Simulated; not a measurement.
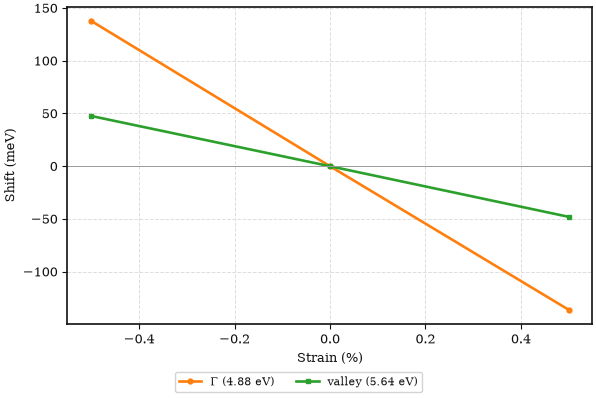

Shifts of the lowest conduction level at the points named, against the centre of the valence top at Γ (unstrained energies in the legend).

System: wurtzite AlN, space group P6_3mc, 4 atoms in the cell, in a cell relaxed beforehand; a = 3.107 Å, c = 4.979 Å (hexagonal axes). Here all lengths are changed by ±0.5 %, and the atoms are carried along without relaxing. r2SCAN, built-in PAW set, no spin polarisation, no spin-orbit coupling, 8×8×6 k mesh, 500 eV cutoff, fixed occupations.

Q: How fast does each conduction level move?

A: For each 1 % of strain: −274 meV at Γ and −96 meV at valley. Over dlnV = 3 % that gives deformation potentials of −9.1 eV at Γ and −3.2 eV at valley, against the valence top.

The PAW data sets were made with another functional. LDA, GGA and most meta-GGA functionals understate gaps.

Run times: 3 timed runs behind this (inputs of 4 atoms) took 2.8 to 7.1 s of wall time each, on 2 threads of AMD EPYC 7R43 (Zen 3). The hosts were shared with other jobs. The program was a development build.
